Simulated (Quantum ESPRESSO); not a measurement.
Consider SiC (Moissanite 3C), space group F-43m.

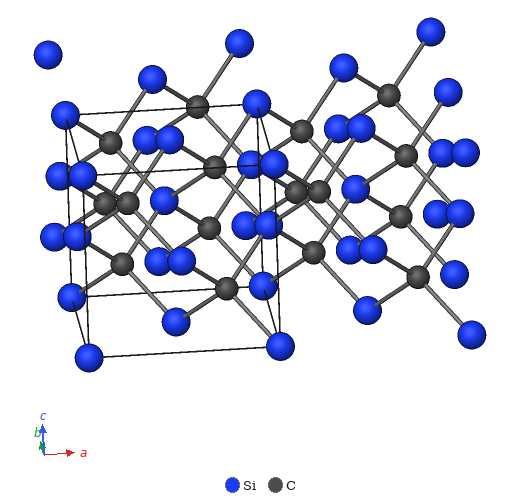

The structure (silicon blue, carbon dark grey). Bonds to atoms that aren't drawn are left out. 2×2×1 conventional cells are drawn. Some periodic images of atoms are drawn too.

```
Si C
1.0
    -2.18915    0.00000    2.18915
     0.00000    2.18915    2.18915
    -2.18915    2.18915    0.00000
Si C
1 1
Direct
  0.00000 0.00000 0.00000
  0.25000 0.25000 0.25000
```

Level of theory: DFT PBE, scalar-relativistic, plane waves, GBRV ultrasoft pseudopotentials, in Quantum ESPRESSO 7.5. Settings: cutoff 55 Ry, 12×12×12 k-mesh, fixed occupations, response threshold 1.00e-18, field response on, q point (0, 0, 0).

Question: Predict the Born charge (rows field, columns displacement), before the sum rule.

Neutrality makes the Born charges add up to zero. The most electronegative element, C, alone carries negative charge. Mean Born charge (rows field, columns displacement), before the sum rule: Si1 2.71, C2 -2.71 e.

Born charge (rows field, columns displacement), before the sum rule (e), principal values of the symmetric part by kind of site:

```tsv
atom	atoms with these values	low	middle	high	mean
Si1	1	2.71	2.71	2.71	2.71
C2	1	-2.71	-2.71	-2.71	-2.71
```

In full for C2:

```
-2.71  0.00  0.00
 0.00 -2.71  0.00
 0.00  0.00 -2.71
```

Measured cost of this study's runs, whether or not they are used above (PBE, SiC, 2 atoms, k-mesh 12×12×12, cutoff 55 Ry), all on 4 MPI ranks of Arm Neoverse V1, shared host:

| program | run | wall time |
| --- | --- | --- |
| Quantum ESPRESSO's pw.x | SCF | 5.2 s |
| Quantum ESPRESSO's ph.x | phonons by linear response | 42 s |

Each time is that of one step. Some steps read the files of earlier runs, which need not all be listed here.

[Host names and launcher messages were left out of these logs when they were recorded.]

[Logs are printed without paths, hosts, clocks, repeated set-up lines and the standing remarks that a program may print on its own settings, such as how far it seeks lower states.]

[Hosts, paths, dates, database ids (printed as entryN), source tags and the programs' standing remarks are cut or masked in the printed files.]
